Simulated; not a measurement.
# Run report: CuF$_{2}$, molecular dynamics

System: CuF$_{2}$, multiplicity 2.
Method: UKS BLYP-d3bj/6-31G*.

The geometry comes from this level: PBE-D4/def2-TZVP. Figures and captions count atoms from 1; the log counts them from 0 in places.

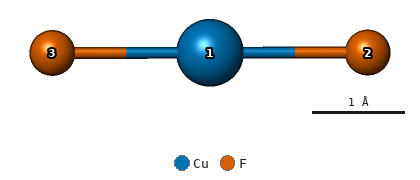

Figure 1. The input geometry (ball-and-stick view, seen on its broad side; atoms are numbered from 1 in the order of the input). Sticks mark near contacts. Bond lengths as drawn: Cu–F 1.74 Å.

### Input
```yaml
crystal:
  periodic: [false, false, false]
  atoms:
    - {symbol: Cu, position_ang: [0.000108, 0.000063, 0.000001]}
    - {symbol: F, position_ang: [-0.016892, -0.020850, 1.737478]}
    - {symbol: F, position_ang: [0.016784, 0.020787, -1.737480]}
basis:
  gaussian: {orbitals: "6-31G*"}
magnetization: {spin_polarized: true, initial_magnetization: 1}
hamiltonian: {xc: {name: BLYP}, dispersion: d3bj}
md: {timestep: 0.5 fs, n_steps: 15, ensemble: nvt_langevin, temperature: 500, initial_velocities: maxwell_boltzmann, friction: 0.01, seed: 107}
scf: {omitted_lower_state_checks: [starts]}
```

Run on 4 threads of Arm Neoverse V1, 95 GiB of memory available, shared host.

Launch command:
```bash
dft run in.yaml --threads 4 --pin off --events-out ev --progress --plain --max-ram 3916MiB
```

### Log
```
Functional definition: BLYP
  name "BLYP"
  cite "Becke, Phys. Rev. A 38, 3098 (1988) doi:10.1103/PhysRevA.38.3098"
  cite "Lee, Yang & Parr, Phys. Rev. B 37, 785 (1988) doi:10.1103/PhysRevB.37.785"
  parameter beta = 0.0042
  parameter a = 0.04918
  parameter b = 0.132
  parameter c = 0.2533
  parameter d = 0.349
  exchange = b88_x(beta = beta)
  correlation = lyp_c(a = a, b = b, c = c, d = d)
these checks for a lower state are left out or cut short: starts
618 factors; their error is unknown
mean field evaluation 1: about -50062.8454 eV, gradient 4.2e1 eV
mean field evaluation 2: about -49981.1588 eV, gradient 1.6e2 eV
mean field evaluation 4: about -50067.6996 eV, gradient 2.3e1 eV
mean field evaluation 8: about -50068.9415 eV, gradient 8.1e-1 eV
mean field evaluation 16: about -50068.9268 eV, gradient 4.4e-4 eV
mean field evaluation 32: about -50068.9268 eV, gradient 3.6e-7 eV
mean field -50068.92676500 eV, -1839.9991206761 hartree, gradient 6.4e-7 eV, S^2 0.751488; 0 other end points of the search recorded, 0 dependent functions left out
the calculation of the forces begins
reference -50068.92705926 eV, -1839.9991314902 hartree; 24, 23 occupied and 42, 43 virtual orbitals, 618 factors
md step     0: t =     0.00 fs  T =   333.3 K  F+E_penalty+E_count = -50068.97782512 eV  E_kin = 0.129260 eV  (193 SCF iters)
these checks for a lower state are left out or cut short: starts, cluster_reference, orbital_swaps, neighbouring_geometries, increment
618 factors; their error is unknown
mean field evaluation 64: about -50068.9293 eV, gradient 1.6e-7 eV
mean field -50068.92931672 eV, -1839.9992144501 hartree, gradient 7.0e-10 eV, S^2 0.751488; 0 other end points of the search recorded, 0 dependent functions left out
[... from here on the field's lines of each further geometry are left out, up to the last ...]
md step     1: t =     0.50 fs  T =   314.3 K  F+E_penalty+E_count = -50068.98038827 eV  E_kin = 0.121878 eV  (173 SCF iters)
md step     2: t =     1.00 fs  T =   334.2 K  F+E_penalty+E_count = -50068.98316257 eV  E_kin = 0.129583 eV  (50 SCF iters)
md step     3: t =     1.50 fs  T =   336.3 K  F+E_penalty+E_count = -50068.98605208 eV  E_kin = 0.130409 eV  (92 SCF iters)
md step     4: t =     2.00 fs  T =   342.7 K  F+E_penalty+E_count = -50068.98893076 eV  E_kin = 0.132873 eV  (91 SCF iters)
md step     5: t =     2.50 fs  T =   363.1 K  F+E_penalty+E_count = -50068.99173982 eV  E_kin = 0.140819 eV  (49 SCF iters)
md step     6: t =     3.00 fs  T =   406.6 K  F+E_penalty+E_count = -50068.99457109 eV  E_kin = 0.157666 eV  (51 SCF iters)
md step     7: t =     3.50 fs  T =   408.6 K  F+E_penalty+E_count = -50068.99757207 eV  E_kin = 0.158435 eV  (48 SCF iters)
md step     8: t =     4.00 fs  T =   363.7 K  F+E_penalty+E_count = -50069.00073832 eV  E_kin = 0.141032 eV  (47 SCF iters)
md step     9: t =     4.50 fs  T =   374.8 K  F+E_penalty+E_count = -50069.00369450 eV  E_kin = 0.145351 eV  (48 SCF iters)
md step    10: t =     5.00 fs  T =   415.5 K  F+E_penalty+E_count = -50069.00648215 eV  E_kin = 0.161130 eV  (50 SCF iters)
md step    11: t =     5.50 fs  T =   418.7 K  F+E_penalty+E_count = -50069.00913019 eV  E_kin = 0.162349 eV  (52 SCF iters)
md step    12: t =     6.00 fs  T =   426.6 K  F+E_penalty+E_count = -50069.01155821 eV  E_kin = 0.165433 eV  (48 SCF iters)
md step    13: t =     6.50 fs  T =   402.3 K  F+E_penalty+E_count = -50069.01374786 eV  E_kin = 0.156023 eV  (46 SCF iters)
md step    14: t =     7.00 fs  T =   408.4 K  F+E_penalty+E_count = -50069.01567000 eV  E_kin = 0.158355 eV  (45 SCF iters)
the calculation of the forces begins
reference -50068.96630854 eV, -1840.0005738745 hartree; 24, 23 occupied and 42, 43 virtual orbitals, 618 factors
these checks for a lower state are left out or cut short: starts
618 factors; their error is unknown
mean field -50068.96601463 eV, -1840.0005630734 hartree, gradient 8.5e-6 eV, S^2 0.751487; 0 other end points of the search recorded, 0 dependent functions left out
the calculation of the forces begins
reference -50068.96630854 eV, -1840.0005738745 hartree; 24, 23 occupied and 42, 43 virtual orbitals, 618 factors
md step    15: t =     7.50 fs  T =   394.9 K  F+E_penalty+E_count = -50069.01733366 eV  E_kin = 0.153146 eV  (28 SCF iters)
```

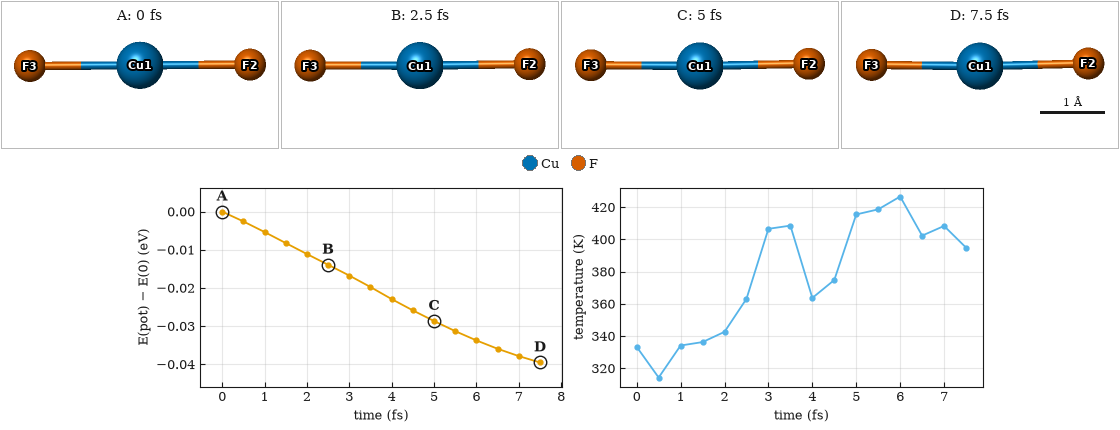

Figure 2. Frames of the molecular dynamics (ball-and-stick, seen on its broad side) above the curves, on which the letters mark them. The trajectory kept here has 16 frames over 7.5 fs. The temperature starts at 333 K, ranges from 314 to 427 K and averages 401 K over the second half. The potential energy ends 0.040 eV below its first value. After an unweighted best fit of the last frame on the first, the root-mean-square displacement is 0.03 Å.

```
Total energy: -50069.01762757 eV, -1840.0024598141 hartree
Atom 0 at     0.015958    -0.000438     0.001334 Å, force    -0.026597    -0.011122     0.152995 eV/Å
Atom 1 at    -0.079774    -0.037983     1.712234 Å, force     0.030333     0.012026    -0.481807 eV/Å
Atom 2 at     0.052913     0.011810    -1.706424 Å, force    -0.003736    -0.000903     0.328811 eV/Å
Dipole moment:     0.018478     0.007950    -0.002350 e Å
Checks for a lower state left out: starts
```

### Trajectory as extended XYZ (Å, eV, eV/Å), 16 frames, from step=0 to step=15
```
3
Properties=species:S:1:pos:R:3:forces:R:3 step=0 time_fs=0.0 energy=-50068.97783 temperature=333.3
Cu    0.0001    0.0001    0.0000   -0.0002  -0.0001   0.0000
F    -0.0169   -0.0209    1.7375    0.0105   0.0129  -1.0734
F     0.0168    0.0208   -1.7375   -0.0103  -0.0128   1.0734
3
Properties=species:S:1:pos:R:3:forces:R:3 step=1 time_fs=0.5 energy=-50068.98039 temperature=314.3
Cu    0.0010    0.0002    0.0001   -0.0035  -0.0009  -0.0034
F    -0.0216   -0.0217    1.7362    0.0138   0.0132  -1.0437
F     0.0185    0.0207   -1.7363   -0.0103  -0.0123   1.0471
3
Properties=species:S:1:pos:R:3:forces:R:3 step=2 time_fs=1.0 energy=-50068.98316 temperature=334.2
Cu    0.0019    0.0003    0.0001   -0.0064  -0.0017  -0.0041
F    -0.0261   -0.0227    1.7348    0.0168   0.0135  -1.0119
F     0.0205    0.0206   -1.7349   -0.0104  -0.0118   1.0159
3
Properties=species:S:1:pos:R:3:forces:R:3 step=3 time_fs=1.5 energy=-50068.98605 temperature=336.3
Cu    0.0029    0.0004    0.0000   -0.0091  -0.0027  -0.0046
F    -0.0305   -0.0238    1.7331    0.0195   0.0139  -0.9774
F     0.0226    0.0204   -1.7336   -0.0104  -0.0111   0.9820
3
Properties=species:S:1:pos:R:3:forces:R:3 step=4 time_fs=2.0 energy=-50068.98893 temperature=342.7
Cu    0.0039    0.0005   -0.0002   -0.0115  -0.0039  -0.0079
F    -0.0348   -0.0250    1.7312    0.0219   0.0142  -0.9401
F     0.0247    0.0199   -1.7323   -0.0104  -0.0103   0.9480
3
Properties=species:S:1:pos:R:3:forces:R:3 step=5 time_fs=2.5 energy=-50068.99174 temperature=363.1
Cu    0.0050    0.0006   -0.0003   -0.0136  -0.0051  -0.0126
F    -0.0390   -0.0261    1.7293    0.0241   0.0144  -0.9013
F     0.0271    0.0190   -1.7310   -0.0105  -0.0093   0.9139
3
Properties=species:S:1:pos:R:3:forces:R:3 step=6 time_fs=3.0 energy=-50068.99457 temperature=406.6
Cu    0.0060    0.0007   -0.0004   -0.0155  -0.0065  -0.0126
F    -0.0434   -0.0274    1.7274    0.0260   0.0146  -0.8626
F     0.0296    0.0180   -1.7295   -0.0106  -0.0082   0.8752
3
Properties=species:S:1:pos:R:3:forces:R:3 step=7 time_fs=3.5 energy=-50068.99757 temperature=408.6
Cu    0.0071    0.0009   -0.0006   -0.0171  -0.0079  -0.0102
F    -0.0477   -0.0289    1.7254    0.0276   0.0149  -0.8203
F     0.0322    0.0169   -1.7278   -0.0105  -0.0070   0.8305
3
Properties=species:S:1:pos:R:3:forces:R:3 step=8 time_fs=4.0 energy=-50069.00074 temperature=363.7
Cu    0.0083    0.0009   -0.0007   -0.0184  -0.0088  -0.0085
F    -0.0516   -0.0301    1.7231    0.0286   0.0147  -0.7721
F     0.0348    0.0158   -1.7259   -0.0102  -0.0059   0.7805
3
Properties=species:S:1:pos:R:3:forces:R:3 step=9 time_fs=4.5 energy=-50069.00369 temperature=374.8
Cu    0.0095    0.0008   -0.0007   -0.0195  -0.0095  -0.0016
F    -0.0552   -0.0312    1.7211    0.0293   0.0145  -0.7261
F     0.0375    0.0149   -1.7237   -0.0098  -0.0050   0.7277
3
Properties=species:S:1:pos:R:3:forces:R:3 step=10 time_fs=5.0 energy=-50069.00648 temperature=415.5
Cu    0.0109    0.0007   -0.0004   -0.0206  -0.0100   0.0077
F    -0.0590   -0.0324    1.7193    0.0298   0.0142  -0.6801
F     0.0402    0.0141   -1.7213   -0.0093  -0.0042   0.6724
3
Properties=species:S:1:pos:R:3:forces:R:3 step=11 time_fs=5.5 energy=-50069.00913 temperature=418.7
Cu    0.0122    0.0005   -0.0001   -0.0217  -0.0104   0.0241
F    -0.0629   -0.0336    1.7177    0.0302   0.0138  -0.6357
F     0.0430    0.0134   -1.7186   -0.0085  -0.0034   0.6116
3
Properties=species:S:1:pos:R:3:forces:R:3 step=12 time_fs=6.0 energy=-50069.01156 temperature=426.6
Cu    0.0134    0.0004    0.0003   -0.0231  -0.0108   0.0522
F    -0.0669   -0.0347    1.7163    0.0306   0.0134  -0.5960
F     0.0456    0.0127   -1.7156   -0.0075  -0.0026   0.5438
3
Properties=species:S:1:pos:R:3:forces:R:3 step=13 time_fs=6.5 energy=-50069.01375 temperature=402.3
Cu    0.0144    0.0001    0.0006   -0.0245  -0.0111   0.0858
F    -0.0711   -0.0357    1.7150    0.0308   0.0130  -0.5581
F     0.0480    0.0121   -1.7125   -0.0063  -0.0020   0.4723
3
Properties=species:S:1:pos:R:3:forces:R:3 step=14 time_fs=7.0 energy=-50069.01567 temperature=408.4
Cu    0.0153   -0.0002    0.0010   -0.0257  -0.0111   0.1195
F    -0.0754   -0.0368    1.7136    0.0307   0.0125  -0.5202
F     0.0504    0.0119   -1.7095   -0.0051  -0.0014   0.4006
3
Properties=species:S:1:pos:R:3:forces:R:3 step=15 time_fs=7.5 energy=-50069.01733 temperature=394.9
Cu    0.0160   -0.0004    0.0013   -0.0266  -0.0111   0.1530
F    -0.0798   -0.0380    1.7122    0.0303   0.0120  -0.4818
F     0.0529    0.0118   -1.7064   -0.0037  -0.0009   0.3288
```

### Results in brief

- outcome: finished
- mean temperature over the second half: 401 K
- trajectory: 15 steps, 7.5 fs
- ensemble: nvt_langevin
- temperature in the input: 500 K
- time step: 0.5 fs
- potential energy (last step): −50069.0176 eV
- mean-field energy (last step): −50068.9663 eV
- dispersion energy (last step): −0.0513 eV
- ⟨S²⟩ (last step): 0.751
- SCF solution under orbital rotations (last step): stable
- largest force (length of the vector) (last step): 0.483 eV/Å
- dipole moment (last step): 0.10 D
- wall time: 45 s (CPU time 2.8 min)
- peak memory: 0.23 GiB

### Notes

So short a trajectory is not equilibrated. The logged temperature at the start can lie below the typed one, since it is counted over all degrees of freedom.
